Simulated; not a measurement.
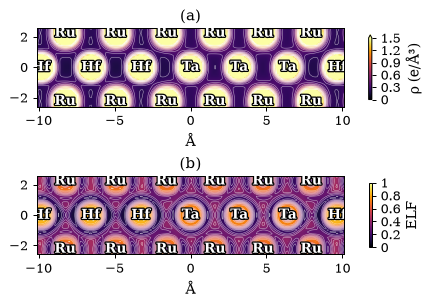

Figure. HfTaRu₂ (interface cell). (a) valence charge density (pseudo); (b) ELF on the (110) plane of the calculation cell.

Computed without spin polarisation.

These are results of DFT PBE, scalar-relativistic, plane waves, PAW, not measurements.

Core electrons are frozen (PAW), and the valence fields are smoothed inside the atomic spheres.

Read the bonding off the picture.

Answer. Atoms in the plane: Ta, Ru and Hf. Ta–Ru (2.73 Å): ρ is about 0.37 e/Å³ halfway; the ELF is about 0.30 at the midpoint. Hf–Ru (2.77 Å): ρ at the midpoint is about 0.33 e/Å³; the ELF is about 0.25 at the midpoint (no localised pair shows between them). Hf–Ru (2.82 Å): ρ at the midpoint is about 0.3 e/Å³; the ELF is about 0.25 at the midpoint (no localised pair shows between them). Between the atoms the lowest density in this plane is 0.18 e/Å³. The features right at Ta, Ru and Hf lie inside the PAW spheres, where the map follows smoothed inner orbitals and isn't to be read closely.

Metal or insulator at this level of theory?

Answer. It is metallic or semimetallic at this level of theory: no gap opens.

A run of the PBE cell relaxation behind this (12 atoms in its input) needed 6.3 min of wall time on 2 threads of Arm Neoverse V2, with a peak memory of 1.1 GiB. Command: `dft run input.yaml --threads 2 --pin off --max-ram 5120MiB --backend cpu --events-out ev --progress --plain --runs-dir out`. The host was shared, so the time is rough. The program was a development build.
